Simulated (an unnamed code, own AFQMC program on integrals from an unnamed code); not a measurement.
# CH4ClSSi (doublet): AFQMC on the coupled-cluster ladder as a fragment species, def2-SVP

How near does AFQMC come to the top of the ladder for CH4ClSSi (doublet)?

The runs use the unnamed code, Gaussian basis, and an in-house AFQMC program on its integrals; all values are calculated; def2-SVP, frozen cores.

Plan: PBE (unrestricted); CCSD(T) on UHF; r2SCAN (unrestricted); CCSD(T) on UHF; PBE0 (unrestricted); B3LYP (unrestricted); wB97M-V (unrestricted); B2PLYP (unrestricted); CCSD(T) on UHF; PBE (unrestricted); r2SCAN (unrestricted); PBE0 (unrestricted); B3LYP (unrestricted); wB97M-V (unrestricted); B2PLYP (unrestricted); Phaseless AFQMC, CISD trial on UHF.

1 further run of the same task is left out (it didn't finish). Runs told in other sessions of the task aren't counted.

## 1. The system

The geometry is a PBE0/def2-SVP stationary point (not a proven minimum).

8 atoms, charge 0, spin multiplicity 2.

Atoms are counted from 1 here; the program's logs count them from 0.

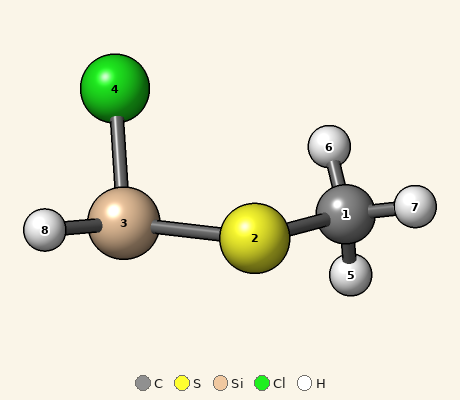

The geometry (carbon grey, sulfur yellow, silicon light orange, chlorine green, hydrogen white); atoms are numbered from 1 in the order of the file.

## 2. PBE (unrestricted)

File in.yaml:

```yaml
crystal:
  periodic: [false, false, false]
  atoms:
    - {symbol: C, position_ang: [-1.130367, 0.046919, 1.049951]}
    - {symbol: S, position_ang: [0.251151, 1.163020, 0.639122]}
    - {symbol: Si, position_ang: [1.181788, 0.119733, -0.964788]}
    - {symbol: Cl, position_ang: [1.701222, -1.829272, -0.428030]}
    - {symbol: H, position_ang: [-1.908388, 0.079359, 0.274924]}
    - {symbol: H, position_ang: [-0.771448, -0.982569, 1.184546]}
    - {symbol: H, position_ang: [-1.550320, 0.409333, 1.997833]}
    - {symbol: H, position_ang: [2.431161, 0.892677, -1.252557]}
basis:
  gaussian: {orbitals: def2-SVP}
magnetization: {spin_polarized: true, initial_magnetization: 1}
hamiltonian: {xc: {name: PBE}}
output: {orbitals: {seedname: orbitals}}
```

Run with:

```console
> dft run in.yaml --threads 1 --pin off --events-out ev --progress --plain --max-ram 8192MiB --backend cpu
```

Output:

```text
Functional definition: PBE
  name "PBE"
  cite "Perdew, Burke & Ernzerhof, Phys. Rev. Lett. 77, 3865 (1996) doi:10.1103/PhysRevLett.77.3865"
  parent pbe
  parameter kappa = 0.804
  parameter beta = 0.06672455060314922
  exchange = pbe_x(kappa = kappa, mu = beta*pi^2/3)
  correlation = pbe_c(beta = beta)
986 factors; their error is unknown
mean field evaluation 1: about -32307.7413 eV, gradient 3.1e1 eV
mean field evaluation 2: about -32300.4171 eV, gradient 4.5e1 eV
mean field evaluation 4: about -32312.5854 eV, gradient 2.8e0 eV
mean field evaluation 8: about -32312.6344 eV, gradient 7.2e-2 eV
mean field evaluation 16: about -32312.5652 eV, gradient 4.2e-5 eV
mean field -32312.56519731 eV, -1187.4648687577 hartree, gradient 4.2e-5 eV, S^2 0.751716; 0 other end points of the search recorded, 0 dependent functions left out
reference -32312.56522948 eV, -1187.4648699401 hartree; 29, 28 occupied and 59, 60 virtual orbitals, 986 factors
Total energy: -32312.56522948 eV, -1187.4648699401 hartree
```

It took 2.9 s on 1 thread of AMD EPYC 7R13 (Zen 3), shared host; peak memory 1.6 GiB.

From the report: ⟨S²⟩ of the determinant 0.752 (pure doublet: 0.75).

## 3. CCSD(T) on UHF

Changes to in.yaml since step 2:

```diff
@@ -14,3 +14,2 @@
 magnetization: {spin_polarized: true, initial_magnetization: 1}
-hamiltonian: {xc: {name: PBE}}
-output: {orbitals: {seedname: orbitals}}
+correlation: {method: ccsd_t, electrons: outside_noble_gas, hamiltonian_folder: ham}
```

Run with:

```console
> dft run in.yaml --threads 1 --pin off --events-out ev --progress --plain --max-ram 24576MiB --backend cuda --devices 0, --max-vram 18GiB
```

Output, shortened:

```text
Functional definition: HF
  name "HF"
  cite "Fock, Z. Phys. 61, 126 (1930) doi:10.1007/BF01340294"
  parent pbe
[...]
840 factors; integrals over basis functions are off by at most 1.2e-3 eV
[...]
mean field -32267.37584274 eV, -1185.8041906077 hartree, gradient 3.7e-6 eV, S^2 0.755868; 0 other end points of the search recorded, 0 dependent functions left out
16 core orbitals not correlated: weight in the atoms' cores, before any rotation towards them, 1.000 or more for the frozen orbitals, at most 0.000 for the correlated occupied ones
reference -32267.37584274 eV, -1185.8041906077 hartree; 13, 12 occupied and 59, 60 virtual orbitals, 840 factors
second order -13.19423524 eV of doubles, -0.00000000 eV of singles
cycle   1  -14.17680139 eV  change   -9.8e-1 eV  update   8.5e-2
[...]
cycle  11  -14.63084119 eV  change   -9.2e-6 eV  update   1.4e-5
perturbative correction -0.41952374 eV, -0.0154172130 hartree
Total energy: -32282.42620767 eV, -1186.3572813176 hartree
```

It took 4.8 s on 1 × NVIDIA H100 80GB HBM3 with 1 thread of AMD EPYC 7R13 (Zen 3), shared host; peak host memory 1.6 GiB.

From the report: ⟨S²⟩ of the determinant 0.756 (pure doublet: 0.75); correlation -15.0504 eV; T1 0.014; largest double amplitude 0.02.

This run also writes the integrals to the folder ham.

## 4. r2SCAN (unrestricted)

Changes to in.yaml since step 3:

```diff
@@ -14,2 +14,2 @@
 magnetization: {spin_polarized: true, initial_magnetization: 1}
-correlation: {method: ccsd_t, electrons: outside_noble_gas, hamiltonian_folder: ham}
+hamiltonian: {xc: {name: r2SCAN}}
```

Run with:

```console
> dft run in.yaml --threads 1 --pin off --events-out ev --progress --plain --max-ram 8192MiB --backend cpu
```

Output:

```text
Functional definition: r2SCAN
  name "r2SCAN"
  cite "Furness, Kaplan, Ning, Perdew & Sun, J. Phys. Chem. Lett. 11, 8208 (2020) doi:10.1021/acs.jpclett.0c02405"
  cite "Furness, Kaplan, Ning, Perdew & Sun, J. Phys. Chem. Lett. 11, 9248 (2020) doi:10.1021/acs.jpclett.0c03077"
  parent r2scan
  parameter k0 = 0.174
  parameter k1 = 0.065
  parameter a1 = 4.9479
  exchange = r2scan_x(k0 = k0, k1 = k1, a1 = a1)
  correlation = r2scan_c
986 factors; their error is unknown
mean field evaluation 1: about -32321.5393 eV, gradient 2.7e1 eV
mean field evaluation 2: about -32317.9411 eV, gradient 3.6e1 eV
mean field evaluation 4: about -32325.2946 eV, gradient 1.4e0 eV
mean field evaluation 8: about -32325.2327 eV, gradient 4.7e-2 eV
mean field evaluation 16: about -32325.2328 eV, gradient 4.0e-5 eV
mean field -32325.23276206 eV, -1187.9303931761 hartree, gradient 4.0e-5 eV, S^2 0.753095; 0 other end points of the search recorded, 0 dependent functions left out
reference -32325.23277163 eV, -1187.9303935278 hartree; 29, 28 occupied and 59, 60 virtual orbitals, 986 factors
Total energy: -32325.23277163 eV, -1187.9303935278 hartree
```

Run time: 6 s. Hardware: 1 thread of AMD EPYC 7R13 (Zen 3), shared host; peak memory 1.6 GiB.

From the report: ⟨S²⟩ of the determinant 0.753 (pure doublet: 0.75).

## 5. CCSD(T) on UHF

Changes to in.yaml since step 4:

```diff
@@ -12,4 +12,4 @@
 basis:
-  gaussian: {orbitals: def2-SVP}
+  gaussian: {orbitals: def2-TZVPP}
 magnetization: {spin_polarized: true, initial_magnetization: 1}
-hamiltonian: {xc: {name: r2SCAN}}
+correlation: {method: ccsd_t, electrons: outside_noble_gas}
```

Run with:

```console
> dft run in.yaml --threads 1 --pin off --events-out ev --progress --plain --max-ram 24576MiB --backend cuda --devices 0, --max-vram 18GiB
```

Output, shortened:

```text
Functional definition: HF
  name "HF"
  cite "Fock, Z. Phys. 61, 126 (1930) doi:10.1007/BF01340294"
  parent pbe
[...]
1232 factors; integrals over basis functions are off by at most 1.0e-3 eV
[...]
mean field -32279.55719725 eV, -1186.2518471293 hartree, gradient 1.2e-6 eV, S^2 0.758632; 0 other end points of the search recorded, 0 dependent functions left out
16 core orbitals not correlated: weight in the atoms' cores, before any rotation towards them, 1.000 or more for the frozen orbitals, at most 0.000 for the correlated occupied ones
reference -32279.55719725 eV, -1186.2518471293 hartree; 13, 12 occupied and 184, 185 virtual orbitals, 1232 factors
second order -17.43025612 eV of doubles, -0.00000000 eV of singles
cycle   1  -18.36486460 eV  change   -9.3e-1 eV  update   9.3e-2
[...]
cycle  11  -18.91631483 eV  change   -2.9e-5 eV  update   2.3e-5
perturbative correction -0.85190982 eV, -0.0313071083 hartree
Total energy: -32299.32542190 eV, -1186.9783159858 hartree
```

Wall time 5.5 s (1 × NVIDIA H100 80GB HBM3 with 1 thread of AMD EPYC 7R13 (Zen 3), shared host); peak host memory 1.6 GiB.

From the report: ⟨S²⟩ of the determinant 0.759 (pure doublet: 0.75); correlation -19.7682 eV; T1 0.014; largest double amplitude 0.02.

## 6. PBE0 (unrestricted)

Changes to in.yaml since step 5:

```diff
@@ -12,4 +12,5 @@
 basis:
-  gaussian: {orbitals: def2-TZVPP}
+  gaussian: {orbitals: def2-SVP}
 magnetization: {spin_polarized: true, initial_magnetization: 1}
-correlation: {method: ccsd_t, electrons: outside_noble_gas}
+hamiltonian: {xc: {name: PBE0}}
+output: {orbitals: {seedname: orbitals}}
```

Run with:

```console
> dft run in.yaml --threads 1 --pin off --events-out ev --progress --plain --max-ram 8192MiB --backend cpu
```

Output:

```text
Functional definition: PBE0
  name "PBE0"
  cite "Adamo & Barone, J. Chem. Phys. 110, 6158 (1999) doi:10.1063/1.478522"
  cite "Perdew, Burke & Ernzerhof, Phys. Rev. Lett. 77, 3865 (1996) doi:10.1103/PhysRevLett.77.3865"
  parent pbe
  parameter a = 0.25
  parameter kappa = 0.804
  parameter beta = 0.06672455060314922
  exchange = (1 - a)*pbe_x(kappa = kappa, mu = beta*pi^2/3) + a*exact_x
  correlation = pbe_c(beta = beta)
840 factors; integrals over basis functions are off by at most 1.2e-3 eV
mean field evaluation 1: about -32312.8492 eV, gradient 2.3e1 eV
mean field evaluation 2: about -32311.8934 eV, gradient 2.6e1 eV
mean field evaluation 4: about -32315.4319 eV, gradient 5.9e-1 eV
mean field evaluation 8: about -32315.5264 eV, gradient 9.6e-2 eV
mean field evaluation 16: about -32315.5265 eV, gradient 8.2e-5 eV
mean field -32315.52653002 eV, -1187.5736957278 hartree, gradient 8.2e-5 eV, S^2 0.752551; 0 other end points of the search recorded, 0 dependent functions left out
reference -32315.52655432 eV, -1187.5736966206 hartree; 29, 28 occupied and 59, 60 virtual orbitals, 840 factors
Total energy: -32315.52655432 eV, -1187.5736966206 hartree
```

Run time: 3.9 s. Hardware: 1 thread of AMD EPYC 7R13 (Zen 3), shared host; peak memory 1.6 GiB.

From the report: ⟨S²⟩ of the determinant 0.753 (pure doublet: 0.75).

## 7. B3LYP (unrestricted)

Changes to in.yaml since step 6:

```diff
@@ -14,3 +14,2 @@
 magnetization: {spin_polarized: true, initial_magnetization: 1}
-hamiltonian: {xc: {name: PBE0}}
-output: {orbitals: {seedname: orbitals}}
+hamiltonian: {xc: {name: B3LYP}}
```

Same command.

Output, shortened:

```text
Functional definition: B3LYP
  name "B3LYP"
  cite "Stephens, Devlin, Chabalowski & Frisch, J. Phys. Chem. 98, 11623 (1994) doi:10.1021/j100096a001"
  cite "Becke, Phys. Rev. A 38, 3098 (1988) doi:10.1103/PhysRevA.38.3098"
  cite "Lee, Yang & Parr, Phys. Rev. B 37, 785 (1988) doi:10.1103/PhysRevB.37.785"
  cite "Vosko, Wilk & Nusair, Can. J. Phys. 58, 1200 (1980) doi:10.1139/p80-159"
[...]
840 factors; integrals over basis functions are off by at most 1.2e-3 eV
[...]
mean field -32329.33989233 eV, -1188.0813274295 hartree, gradient 8.7e-5 eV, S^2 0.752131; 0 other end points of the search recorded, 0 dependent functions left out
reference -32329.34012904 eV, -1188.0813361283 hartree; 29, 28 occupied and 59, 60 virtual orbitals, 840 factors
Total energy: -32329.34012904 eV, -1188.0813361283 hartree
```

Wall time 3.4 s (1 thread of AMD EPYC 7R13 (Zen 3), shared host); peak memory 1.6 GiB.

From the report: ⟨S²⟩ of the determinant 0.752 (pure doublet: 0.75).

## 8. wB97M-V (unrestricted)

Changes to in.yaml since step 7:

```diff
@@ -14,2 +14,3 @@
 magnetization: {spin_polarized: true, initial_magnetization: 1}
-hamiltonian: {xc: {name: B3LYP}}
+hamiltonian: {xc: {name: wB97M-V}}
+output: {orbitals: {seedname: orbitals}}
```

The command is unchanged.

Output, shortened:

```text
Functional definition: wB97M-V
  name "wB97M-V"
  cite "Mardirossian & Head-Gordon, J. Chem. Phys. 144, 214110 (2016) doi:10.1063/1.4952647"
  cite "Becke, J. Chem. Phys. 107, 8554 (1997) doi:10.1063/1.475007"
  cite "Vydrov & Van Voorhis, J. Chem. Phys. 133, 244103 (2010) doi:10.1063/1.3521275"
  # Of w^i u^j: cxij and so on, Table III.
[...]
  gx(w, u) = 1 - cx + cx01*u + cx10*w
  gss(w, u) = css00 + css04*u^4 + css10*w + css20*w^2 + css43*w^4*u^3
  gos(w, u) = cos00 + cos10*w + (cos20 + cos21*u)*w^2 + (cos60 + cos61*u)*w^6
[...]
      + integral(e_c_pw_mod_opposite_spin*gos(b97_w_opposite, b97_u_opposite)) + vv10(b, c)
840 factors; integrals over basis functions are off by at most 1.2e-3 eV
265 factors; integrals over basis functions are off by at most 8.3e-6 eV
[...]
mean field -32325.47079200 eV, -1187.9391406148 hartree, gradient 8.4e-5 eV, S^2 0.751944; 0 other end points of the search recorded, 0 dependent functions left out
reference -32325.47082823 eV, -1187.9391419465 hartree; 29, 28 occupied and 59, 60 virtual orbitals, 840 factors
Total energy: -32325.47082823 eV, -1187.9391419465 hartree
```

Wall time 14 s (1 thread of AMD EPYC 7R13 (Zen 3), shared host); peak memory 1.6 GiB.

From the report: ⟨S²⟩ of the determinant 0.752 (pure doublet: 0.75).

## 9. B2PLYP (unrestricted)

Changes to in.yaml since step 8:

```diff
@@ -14,3 +14,3 @@
 magnetization: {spin_polarized: true, initial_magnetization: 1}
-hamiltonian: {xc: {name: wB97M-V}}
-output: {orbitals: {seedname: orbitals}}
+hamiltonian: {xc: {name: B2PLYP}}
+correlation: {electrons: outside_noble_gas}
```

Launched as before.

Output, shortened:

```text
Functional definition: B2PLYP
  name "B2PLYP"
  cite "Grimme, J. Chem. Phys. 124, 034108 (2006) doi:10.1063/1.2148954"
  cite "Becke, Phys. Rev. A 38, 3098 (1988) doi:10.1103/PhysRevA.38.3098"
  cite "Lee, Yang & Parr, Phys. Rev. B 37, 785 (1988) doi:10.1103/PhysRevB.37.785"
[...]
840 factors; integrals over basis functions are off by at most 1.2e-3 eV
[...]
mean field -32310.81652053 eV, -1187.4006060713 hartree, gradient 3.8e-6 eV, S^2 0.754007; 0 other end points of the search recorded, 0 dependent functions left out
16 core orbitals not correlated: weight in the atoms' cores, before any rotation towards them, 1.000 or more for the frozen orbitals, at most 0.000 for the correlated occupied ones
reference -32310.81667256 eV, -1187.4006116584 hartree; 13, 12 occupied and 59, 60 virtual orbitals, 840 factors
second order -16.32927004 eV of doubles, -0.00000000 eV of singles
Total energy: -32315.22557547 eV, -1187.5626358519 hartree
```

Run time: 4 s. Hardware: 1 thread of AMD EPYC 7R13 (Zen 3), shared host; peak memory 1.6 GiB.

From the report: ⟨S²⟩ of the determinant 0.754 (pure doublet: 0.75).

## 10. CCSD(T) on UHF

Changes to in.yaml since step 9:

```diff
@@ -12,5 +12,4 @@
 basis:
-  gaussian: {orbitals: def2-SVP}
+  gaussian: {orbitals: "def2-QZVPP.json"}
 magnetization: {spin_polarized: true, initial_magnetization: 1}
-hamiltonian: {xc: {name: B2PLYP}}
-correlation: {electrons: outside_noble_gas}
+correlation: {method: ccsd_t, electrons: outside_noble_gas}
```

Run with:

```console
> dft run in.yaml --threads 1 --pin off --events-out ev --progress --plain --max-ram 24576MiB --backend cuda --devices 0, --max-vram 18GiB
```

Output, shortened:

```text
Functional definition: HF
  name "HF"
  cite "Fock, Z. Phys. 61, 126 (1930) doi:10.1007/BF01340294"
  parent pbe
[...]
2283 factors; integrals over basis functions are off by at most 9.0e-4 eV
[...]
mean field -32280.50532127 eV, -1186.2866900442 hartree, gradient 1.2e-6 eV, S^2 0.758868; 0 other end points of the search recorded, 0 dependent functions left out
16 core orbitals not correlated: weight in the atoms' cores, before any rotation towards them, 1.000 or more for the frozen orbitals, at most 0.000 for the correlated occupied ones
reference -32280.50532127 eV, -1186.2866900442 hartree; 13, 12 occupied and 358, 359 virtual orbitals, 2283 factors
second order -18.94067007 eV of doubles, -0.00000000 eV of singles
cycle   1  -19.68000260 eV  change   -7.4e-1 eV  update   9.4e-2
[...]
cycle  12  -20.24317605 eV  change    1.1e-7 eV  update   1.0e-5
perturbative correction -0.98406343 eV, -0.0361636639 hartree
Total energy: -32301.73256074 eV, -1187.0667767066 hartree
```

Wall time 67 s (1 × NVIDIA H100 80GB HBM3 with 1 thread of AMD EPYC 7R13 (Zen 3), shared host); peak host memory 1.9 GiB.

From the report: ⟨S²⟩ of the determinant 0.759 (pure doublet: 0.75); correlation -21.2272 eV; T1 0.014; largest double amplitude 0.01.

## 11. PBE (unrestricted)

Changes to in.yaml since step 10:

```diff
@@ -12,4 +12,5 @@
 basis:
-  gaussian: {orbitals: "def2-QZVPP.json"}
+  gaussian: {orbitals: def2-TZVP}
 magnetization: {spin_polarized: true, initial_magnetization: 1}
-correlation: {method: ccsd_t, electrons: outside_noble_gas}
+hamiltonian: {xc: {name: PBE}}
+output: {orbitals: {seedname: orbitals}}
```

Launched as before.

Output:

```text
Functional definition: PBE
  name "PBE"
  cite "Perdew, Burke & Ernzerhof, Phys. Rev. Lett. 77, 3865 (1996) doi:10.1103/PhysRevLett.77.3865"
  parent pbe
  parameter kappa = 0.804
  parameter beta = 0.06672455060314922
  exchange = pbe_x(kappa = kappa, mu = beta*pi^2/3)
  correlation = pbe_c(beta = beta)
1125 factors; their error is unknown
mean field evaluation 1: about -32317.9982 eV, gradient 3.8e1 eV
mean field evaluation 2: about -32306.4928 eV, gradient 5.5e1 eV
mean field evaluation 4: about -32324.7127 eV, gradient 4.8e0 eV
mean field evaluation 8: about -32324.8499 eV, gradient 3.0e-1 eV
mean field evaluation 16: about -32324.8289 eV, gradient 2.0e-3 eV
mean field -32324.82889480 eV, -1187.9155513280 hartree, gradient 3.7e-5 eV, S^2 0.752499; 0 other end points of the search recorded, 0 dependent functions left out
reference -32324.82893483 eV, -1187.9155527991 hartree; 29, 28 occupied and 137, 138 virtual orbitals, 1125 factors
Total energy: -32324.82893483 eV, -1187.9155527991 hartree
```

It took 2.1 s on 1 × NVIDIA H100 80GB HBM3 with 1 thread of AMD EPYC 7R13 (Zen 3), shared host; peak host memory 1.6 GiB.

From the report: ⟨S²⟩ of the determinant 0.752 (pure doublet: 0.75).

## 12. r2SCAN (unrestricted)

Changes to in.yaml since step 11:

```diff
@@ -14,3 +14,2 @@
 magnetization: {spin_polarized: true, initial_magnetization: 1}
-hamiltonian: {xc: {name: PBE}}
-output: {orbitals: {seedname: orbitals}}
+hamiltonian: {xc: {name: r2SCAN}}
```

Same command.

Output:

```text
Functional definition: r2SCAN
  name "r2SCAN"
  cite "Furness, Kaplan, Ning, Perdew & Sun, J. Phys. Chem. Lett. 11, 8208 (2020) doi:10.1021/acs.jpclett.0c02405"
  cite "Furness, Kaplan, Ning, Perdew & Sun, J. Phys. Chem. Lett. 11, 9248 (2020) doi:10.1021/acs.jpclett.0c03077"
  parent r2scan
  parameter k0 = 0.174
  parameter k1 = 0.065
  parameter a1 = 4.9479
  exchange = r2scan_x(k0 = k0, k1 = k1, a1 = a1)
  correlation = r2scan_c
1125 factors; their error is unknown
mean field evaluation 1: about -32331.9097 eV, gradient 3.4e1 eV
mean field evaluation 2: about -32326.1793 eV, gradient 4.4e1 eV
mean field evaluation 4: about -32337.2784 eV, gradient 2.4e0 eV
mean field evaluation 8: about -32337.3111 eV, gradient 8.9e-2 eV
mean field evaluation 16: about -32337.2891 eV, gradient 2.0e-4 eV
mean field -32337.28914526 eV, -1188.3734570866 hartree, gradient 7.3e-5 eV, S^2 0.754657; 0 other end points of the search recorded, 0 dependent functions left out
reference -32337.28915866 eV, -1188.3734575787 hartree; 29, 28 occupied and 137, 138 virtual orbitals, 1125 factors
Total energy: -32337.28915866 eV, -1188.3734575787 hartree
```

It took 2.5 s on 1 × NVIDIA H100 80GB HBM3 with 1 thread of AMD EPYC 7R13 (Zen 3), shared host; peak host memory 1.6 GiB.

From the report: ⟨S²⟩ of the determinant 0.755 (pure doublet: 0.75).

## 13. PBE0 (unrestricted)

Changes to in.yaml since step 12:

```diff
@@ -14,2 +14,3 @@
 magnetization: {spin_polarized: true, initial_magnetization: 1}
-hamiltonian: {xc: {name: r2SCAN}}
+hamiltonian: {xc: {name: PBE0}}
+output: {orbitals: {seedname: orbitals}}
```

Launched as before.

Output:

```text
Functional definition: PBE0
  name "PBE0"
  cite "Adamo & Barone, J. Chem. Phys. 110, 6158 (1999) doi:10.1063/1.478522"
  cite "Perdew, Burke & Ernzerhof, Phys. Rev. Lett. 77, 3865 (1996) doi:10.1103/PhysRevLett.77.3865"
  parent pbe
  parameter a = 0.25
  parameter kappa = 0.804
  parameter beta = 0.06672455060314922
  exchange = (1 - a)*pbe_x(kappa = kappa, mu = beta*pi^2/3) + a*exact_x
  correlation = pbe_c(beta = beta)
1163 factors; their error is unknown
mean field evaluation 1: about -32323.8301 eV, gradient 2.8e1 eV
mean field evaluation 2: about -32322.1169 eV, gradient 3.2e1 eV
mean field evaluation 4: about -32327.5532 eV, gradient 1.1e0 eV
mean field evaluation 8: about -32327.6477 eV, gradient 5.7e-2 eV
mean field evaluation 16: about -32327.6477 eV, gradient 5.0e-5 eV
mean field -32327.64773742 eV, -1188.0191418835 hartree, gradient 5.0e-5 eV, S^2 0.753705; 0 other end points of the search recorded, 0 dependent functions left out
reference -32327.64776733 eV, -1188.0191429827 hartree; 29, 28 occupied and 137, 138 virtual orbitals, 1163 factors
Total energy: -32327.64776733 eV, -1188.0191429827 hartree
```

Wall time 2.8 s (1 × NVIDIA H100 80GB HBM3 with 1 thread of AMD EPYC 7R13 (Zen 3), shared host); peak host memory 1.6 GiB.

From the report: ⟨S²⟩ of the determinant 0.754 (pure doublet: 0.75).

## 14. B3LYP (unrestricted)

Changes to in.yaml since step 13:

```diff
@@ -14,3 +14,2 @@
 magnetization: {spin_polarized: true, initial_magnetization: 1}
-hamiltonian: {xc: {name: PBE0}}
-output: {orbitals: {seedname: orbitals}}
+hamiltonian: {xc: {name: B3LYP}}
```

Launched as before.

Output, shortened:

```text
Functional definition: B3LYP
  name "B3LYP"
  cite "Stephens, Devlin, Chabalowski & Frisch, J. Phys. Chem. 98, 11623 (1994) doi:10.1021/j100096a001"
  cite "Becke, Phys. Rev. A 38, 3098 (1988) doi:10.1103/PhysRevA.38.3098"
  cite "Lee, Yang & Parr, Phys. Rev. B 37, 785 (1988) doi:10.1103/PhysRevB.37.785"
  cite "Vosko, Wilk & Nusair, Can. J. Phys. 58, 1200 (1980) doi:10.1139/p80-159"
[...]
1151 factors; their error is unknown
[...]
mean field -32341.62852355 eV, -1188.5329262973 hartree, gradient 7.4e-5 eV, S^2 0.753024; 0 other end points of the search recorded, 0 dependent functions left out
reference -32341.62878825 eV, -1188.5329360248 hartree; 29, 28 occupied and 137, 138 virtual orbitals, 1151 factors
Total energy: -32341.62878825 eV, -1188.5329360248 hartree
```

It took 2.9 s on 1 × NVIDIA H100 80GB HBM3 with 1 thread of AMD EPYC 7R13 (Zen 3), shared host; peak host memory 1.6 GiB.

From the report: ⟨S²⟩ of the determinant 0.753 (pure doublet: 0.75).

(Part 1 of 2 ends here.)
